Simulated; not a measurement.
# Cost against accuracy in the optics of GaN

Settings are changed, step by step, from a base run on GaN. The cell comes from an older database entry, whose edges can differ from later determinations, mostly by under a per cent.

Program: an electronic-structure code. Level of theory: DFT, PBE, plane-wave PAW, default files, scalar-relativistic, independent-particle optical response without local fields. Results are calculated unless marked as measured.

The database entry behind the starting cell differs from later determinations by our own check (about 0.3 % short, ideal inner coordinate), so it need not match the best structure at ambient conditions.

### 1. The starting structure

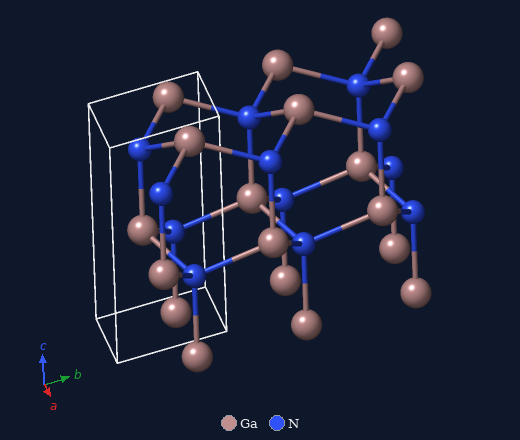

The starting structure, seen slightly off an axis (gallium pink, nitrogen blue). 2×3×1 cells are drawn. Some periodic images of atoms are drawn too.

### 2. Spectrum

The spectrum is a sum over vertical transitions between filled and empty bands at the fixed density, so many empty bands are needed.

Input file input.yaml:

```yaml
crystal:
  lattice:
    - [3.18, 0.0, 0.0]
    - [-1.59, 2.753960784, 0.0]
    - [0.0, 0.0, 5.166]
  atoms:
    - { symbol: Ga, position: [0.6666666667, 0.3333333333, 0.5] }
    - { symbol: Ga, position: [0.3333333333, 0.6666666667, 0.0] }
    - { symbol: "N", position: [0.6666666667, 0.3333333333, 0.875] }
    - { symbol: "N", position: [0.3333333333, 0.6666666667, 0.375] }
kpoints:
  mp_grid: { grid: [8, 8, 5] }
scf:
  occupations: { method: fixed }
hamiltonian:
  xc: pbe
  pseudopotentials: { kind: paw }
output:
  optics:
    e_range: [0, 22]
    de: 0.05
    sigma: 0.15
    nscf_kmesh: { grid: [12, 12, 6] }
    bands: { spectra_wanted_up_to: 22 }
```

Launch:

```bash
> dft run input.yaml --threads 4 --pin off --max-ram 8192MiB --backend cpu --events-out ev --progress --plain --runs-dir out
```

Numbers of over 12 decimals in the logs are rounded to 6 here.

What it wrote:

```text
[...]
Crystal: 4 atoms, lattice volume = 45.242 Å³
Basis set: ecut = 420 eV, 881 PW (Γ)
Bands: 22, of which v1, the nominal top of the filled ones, is band 18 counted from 1 (17 counted from 0)
[...]
Space group: P63mc (ITA 186), of the structure as read, at distance tolerance 3.6e-5 Å
k-points: 30 of 320 (time reversal used)
[...]
preconditioner: auto → Resta (q_TF=auto, 2.626 Å⁻¹)  ε∞=5.0  [insulator: Δε(μ)=1.958 eV  Ē_g=16.647 eV  n_scr=22 (ndim 8)  ℏωp=33.1 eV  f_vac=0.008  ε∞_Penn≈5.0]
[...]
SCF 1 converged in 9 iterations: F = -8335.795994 eV  dr2 = 2.39e-12
[...]
SCF converged after 9 iterations
Free energy (F): -8335.795994 eV
[...]
Fermi energy:    9.852163 eV
[...]
(head of the table of spectra)
# eps_inf(xx yy zz) = 5.880727 5.880727 5.998069
# eps_inf_bands = all
# eps_inf_summed_bands(xx yy zz) = 5.792514 5.792514 5.910225
# eps_inf_completed(xx yy zz) = 5.880727 5.880727 5.998069
# k_sum = mesh_cells
# eps2_relative_error = 0.0003
# eps_inf_relative_error = 0.0037
# f_sum_n_eff(xx yy zz) = 16.484532 16.484532 16.516438 of n_electrons = 36.000000
# f_sum_n_eff_momentum_only(xx yy zz) = 15.000033 15.000033 14.983806
# n_bands = 47
# n_bands_set_by = photon_energy
# valid_up_to_ev = 35.369035
# evaluated_top_ev = 58.200000
# all_electron_strengths = true
# band_completion = completed
# lanczos_steps = 7
# wanted_up_to_ev = 22.000000
# change_inside_cells = 0.0008 (estimated)
```

Run time: 42 s. Hardware: 4 threads of Intel Xeon at 2.80GHz (Skylake/Cascade Lake), shared host; peak memory 0.99 GiB; 2.7 min of CPU time.

Read-outs, printed or worked out from the files:

- electronic dielectric constant ε∞, mean over x, y and z (by symmetry where fewer were run): 5.920
- absorption onset, first axis (α over 10⁴ cm⁻¹, or the direct gap if that lies higher): 1.975 eV
- main peak of Im epsilon, first axis: 7.909 eV
- photocurrent from vertical transitions in a film 500 nm thick on a perfect mirror (two passes), AM1.5G, no front reflection, all carriers collected: 14.53 mA/cm²
- least direct gap on the mesh: 1.964 eV
- bands summed: 47
- spectra valid up to: 35.37 eV
- program's estimate of the k-sum error in Im epsilon: 0.03 %
- electrons in the f-sum: 16.48

The Im ε has structure finer than the step of the table below, so its rows give means over 1 eV, whole bins alone (the curve runs from 0 to 22 eV). Peaks (eV: height): E ∥ x or y 6.6: 8.11, 7.9: 8.86, 9.1: 7.21, 11.0: 7.29; E ∥ z 5.9: 9.44, 7.8: 8.44, 9.8: 6.33, 10.8: 10.5, 11.5: 8.95.

The Im ε by photon energy; means over each step:

| photon energy (eV) | E ∥ x or y | E ∥ z |
| --- | --- | --- |
| 1 | 0 | 0 |
| 2 | 0.427 | 0.390 |
| 3 | 1.27 | 1.38 |
| 4 | 1.53 | 1.74 |
| 5 | 2.49 | 2.44 |
| 6 | 6.14 | 7.92 |
| 7 | 6.83 | 7.16 |
| 8 | 7.64 | 6.67 |
| 9 | 6.19 | 4.13 |
| 10 | 5.11 | 4.98 |
| 11 | 6.51 | 8.49 |
| 12 | 5.13 | 5.01 |
| 13 | 2.39 | 2.00 |
| 14 | 1.81 | 1.66 |
| 15 | 1.23 | 1.51 |
| 16 | 0.855 | 0.936 |
| 17 | 0.821 | 0.654 |
| 18 | 0.702 | 0.637 |
| 19 | 0.631 | 0.592 |
| 20 | 0.506 | 0.577 |
| 21 | 0.525 | 0.570 |

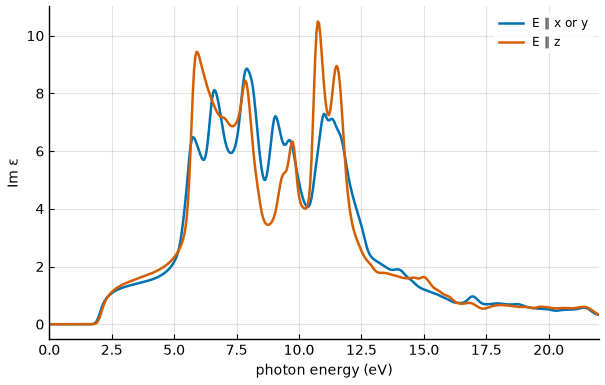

Im ε against photon energy.

### 3. Sum at the mesh points, 11×11×6

Without k·p interpolation the sum runs over the mesh points alone, as most programs do it; it is cheaper and noisier.

input.yaml, as its differences from that of step 2:

```diff
@@ -22,3 +22,4 @@
     sigma: 0.15
-    nscf_kmesh: { grid: [12, 12, 6] }
+    nscf_kmesh: { grid: [11, 11, 6] }
+    kdotp_interpolation: "off"
     bands: { spectra_wanted_up_to: 22 }
```

What it wrote:

```text
[...]
Crystal: 4 atoms, lattice volume = 45.242 Å³
Basis set: ecut = 420 eV, 881 PW (Γ)
Bands: 22, of which v1, the nominal top of the filled ones, is band 18 counted from 1 (17 counted from 0)
[...]
k-points: 30 of 320 (time reversal used)
[...]
SCF 1 converged in 9 iterations: F = -8335.795994 eV  dr2 = 2.39e-12
[...]
SCF converged after 9 iterations
Free energy (F): -8335.795994 eV
[...]
Fermi energy:    9.852163 eV
[...]
(head of the table of spectra)
# eps_inf(xx yy zz) = 5.906366 5.906366 6.031244
# eps_inf_bands = all
# eps_inf_summed_bands(xx yy zz) = 5.818179 5.818179 5.943369
# eps_inf_completed(xx yy zz) = 5.906366 5.906366 6.031244
# k_sum = mesh_points (output.optics.kdotp_interpolation: off)
# eps_inf_relative_error = 0.0139
# f_sum_n_eff(xx yy zz) = 16.483076 16.483076 16.506729 of n_electrons = 36.000000
# f_sum_n_eff_momentum_only(xx yy zz) = 15.004068 15.004068 14.987234
# n_bands = 47
# n_bands_set_by = photon_energy
# valid_up_to_ev = 36.166666
# evaluated_top_ev = 58.200000
# all_electron_strengths = true
# band_completion = completed
# lanczos_steps = 7
# wanted_up_to_ev = 22.000000
```

Elapsed: 6.9 s, on 4 threads; peak memory 0.52 GiB; 24 s of CPU time.

Read-outs, printed or worked out from the files:

| Quantity | Value |
| --- | --- |
| electronic dielectric constant ε∞, mean over x, y and z (by symmetry where fewer were run) | 5.948 |
| spectra valid up to | 36.17 eV |

The sum runs over mesh points 0.21 Å⁻¹ apart with no interpolation, so peaks are partly noise of the mesh and static values carry its error.

The Im ε, E ∥ x or y has structure finer than the step of the table below, so its rows give means over 1 eV, whole bins alone (the curve runs from 0 to 22 eV). Peaks (eV: height): base run 6.6: 8.11, 7.9: 8.86, 9.1: 7.21, 11.0: 7.29; sum at the mesh points, 11×11×6 5.2: 4.69, 6.0: 6.49, 6.5: 10.6, 8.1: 8.65, 8.8: 8.98, 9.6: 6.47, 11.0: 7.60.

The runs together, line E ∥ x or y. Table of Im ε, E ∥ x or y by photon energy; means over each step:

```
photon energy (eV)  base run  sum at the mesh points, 11×11×6
                 1         0                                0
                 2     0.427                            0.357
                 3      1.27                             1.51
                 4      1.53                             1.58
                 5      2.49                             2.53
                 6      6.14                             6.26
                 7      6.83                             6.70
                 8      7.64                             6.98
                 9      6.19                             6.71
                10      5.11                             4.98
                11      6.51                             6.63
                12      5.13                             5.07
                13      2.39                             2.44
                14      1.81                             1.85
                15      1.23                             1.13
                16     0.855                            0.898
                17     0.821                            0.834
                18     0.702                            0.700
                19     0.631                            0.626
                20     0.506                            0.510
                21     0.525                            0.517
```

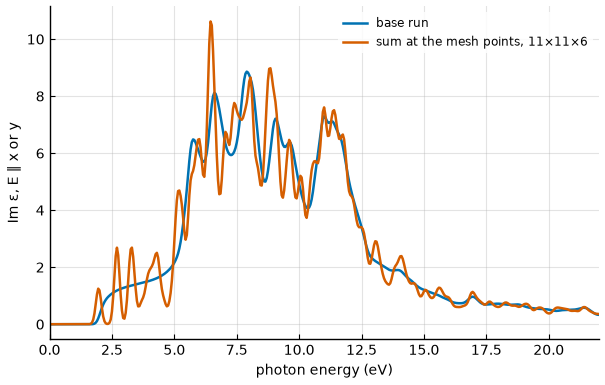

Im ε, E ∥ x or y, plotted against photon energy.

ε∞ goes from 5.92 to 5.95 and the least direct gap stays at 1.96 eV, in 16 % of the base run's time.

### 4. Norm-conserving files

The geometry of step 2 again, with the potentials and the cutoff changed.

Another family of potentials for the same physics.

This step: DFT, PBE, plane waves, norm-conserving files, scalar-relativistic, independent-particle optical response without local fields.

input.yaml, as its differences from that of step 3:

```diff
@@ -16,3 +16,3 @@
   xc: pbe
-  pseudopotentials: { kind: paw }
+  pseudopotentials: { kind: nc }
 output:
@@ -22,4 +22,3 @@
     sigma: 0.15
-    nscf_kmesh: { grid: [11, 11, 6] }
-    kdotp_interpolation: "off"
+    nscf_kmesh: { grid: [12, 12, 6] }
     bands: { spectra_wanted_up_to: 22 }
```

The cutoff isn't typed and follows the default for these files.

What it wrote:

```text
[...]
Crystal: 4 atoms, lattice volume = 45.242 Å³
Basis set: ecut = 1240 eV, 4499 PW (Γ)
Bands: 22, of which v1, the nominal top of the filled ones, is band 18 counted from 1 (17 counted from 0)
[...]
k-points: 30 of 320 (time reversal used)
[...]
SCF 1 converged in 8 iterations: F = -4752.666090 eV  dr2 = 5.58e-9
[...]
SCF converged after 8 iterations
Free energy (F): -4752.666090 eV
[...]
Fermi energy:    10.807770 eV
[...]
(head of the table of spectra)
# eps_inf(xx yy zz) = 5.959187 5.959187 6.077724
# eps_inf_bands = all
# eps_inf_summed_bands(xx yy zz) = 5.836722 5.836722 5.955473
# eps_inf_completed(xx yy zz) = 5.959187 5.959187 6.077724
# k_sum = mesh_cells
# eps2_relative_error = 0.0003
# eps_inf_relative_error = 0.0037
# f_sum_n_eff(xx yy zz) = 18.321306 18.321306 18.339717 of n_electrons = 36.000000
# f_sum_n_eff_momentum_only(xx yy zz) = 16.528394 16.528394 16.541660
# n_bands = 48
# n_bands_set_by = photon_energy
# valid_up_to_ev = 36.734340
# evaluated_top_ev = 58.200000
# band_completion = completed
# lanczos_steps = 12
# wanted_up_to_ev = 22.000000
# change_inside_cells = 0.0006 (estimated)
```

It took 56 s on 4 threads; peak memory 1.3 GiB.

Numbers from this step:

```
electronic dielectric constant ε∞, mean over x, y and z (by symmetry where fewer were run)                                                          : 5.999
absorption onset, first axis (α over 10⁴ cm⁻¹, or the direct gap if that lies higher)                                                               : 1.998 eV
main peak of Im epsilon, first axis                                                                                                                 : 7.905 eV
photocurrent from vertical transitions in a film 500 nm thick on a perfect mirror (two passes), AM1.5G, no front reflection, all carriers collected : 14.06 mA/cm²
least direct gap on the mesh                                                                                                                        : 1.986 eV
bands summed                                                                                                                                        : 48
spectra valid up to                                                                                                                                 : 36.73 eV
electrons in the f-sum                                                                                                                              : 18.32
```

The Im ε, E ∥ x or y has structure finer than the step of the table below, so its rows give means over 1 eV, whole bins alone (the curve runs from 0 to 22 eV). Peaks (eV: height): base run 6.6: 8.11, 7.9: 8.86, 9.1: 7.21, 11.0: 7.29; norm-conserving files 6.6: 8.10, 7.9: 8.85, 9.1: 7.21, 11.0: 7.40.

The runs together, line E ∥ x or y. Table of Im ε, E ∥ x or y by photon energy; means over each step:

```csv
photon energy (eV),base run,norm-conserving files
1,0,0
2,0.427,0.400
3,1.27,1.25
4,1.53,1.52
5,2.49,2.45
6,6.14,6.09
7,6.83,6.84
8,7.64,7.63
9,6.19,6.19
10,5.11,5.12
11,6.51,6.59
12,5.13,5.22
13,2.39,2.44
14,1.81,1.85
15,1.23,1.26
16,0.855,0.867
17,0.821,0.821
18,0.702,0.739
19,0.631,0.698
20,0.506,0.544
21,0.525,0.580
```

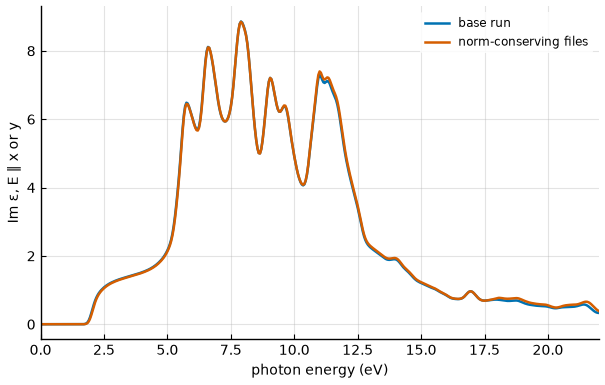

Im ε, E ∥ x or y against photon energy.

ε∞ goes from 5.92 to 6.00, the least direct gap goes from 1.96 to 1.99 eV, the onset goes from 1.97 to 2.00 eV and the main peak stays at 7.91 eV, at 1.3 times the base run's time.

### 5. Runs side by side

Times are for 4 threads of Intel Xeon at 2.80GHz (Skylake/Cascade Lake), shared host. The series side by side:

```
no.                                                run  electronic dielectric constant ε∞, mean over x, y and z (by symmetry where fewer were run)  least direct gap on the mesh (eV)   time  memory (GiB)
  1                                           spectrum                                                                                       5.920                              1.964   42 s          0.99
  2  sum at the mesh points, 11×11×6 (k not converged)                                                                                       5.948                              1.964  6.9 s          0.52
  3                              norm-conserving files                                                                                       5.999                              1.986   56 s           1.3
```

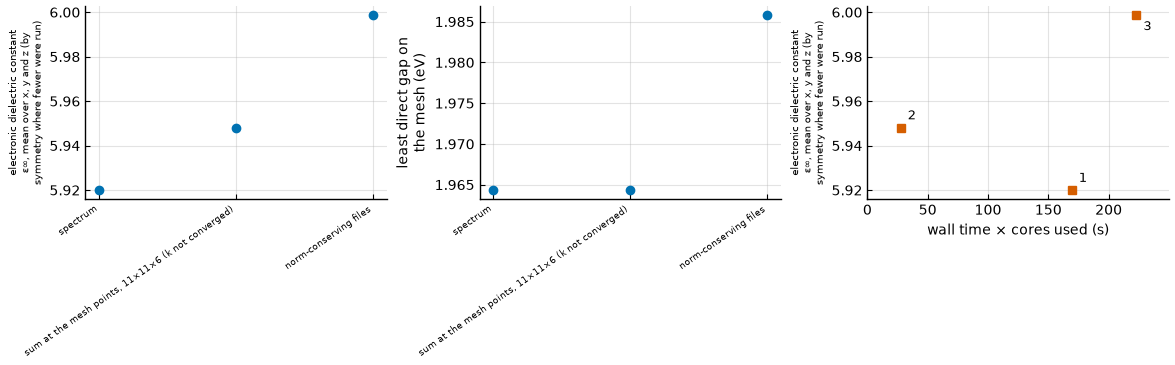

The series as plots; the last panel sets the first result against cost, with the runs numbered as in the table.

### 6. Outcome

```yaml
electronic_dielectric_constant_eps_infinity_mean_over_x_y_and_z_by_symmetry_where_fewer_were_run_independent_particles: 5.92
absorption_onset_first_axis_alpha_over_1e4_cm_minus1_or_the_direct_gap_if_that_lies_higher: 1.97 eV
main_peak_of_im_epsilon_first_axis: 7.91 eV
photocurrent_from_vertical_transitions_in_a_film_500_nm_thick_on_a_perfect_mirror_two_passes_am1p5g_no_front_reflection_all_carriers_collected: 14.5 mA/cm²
```

In words: ε∞ moves most in “norm-conserving files” (+1 %). It changes by under 1 % in “sum at the mesh points, 11×11×6”. Absorption passes 10⁴ cm⁻¹ from the direct gap on, 1.96 eV, inside the visible range. Excitons and phonon-assisted transitions are missing, and so are local fields; PBE gaps are as a rule too small, which pulls the onset down and ε∞ up. In the base run ε includes the program's bounded estimate of what the bands above those summed add.

[Logs are printed without paths, hosts, clocks, repeated set-up lines and the standing remarks that a program may print on its own settings, such as how far it seeks lower states.]

[Hosts, paths, dates, database ids (printed as entryN), source tags and the programs' standing remarks are cut or masked in the printed files.]
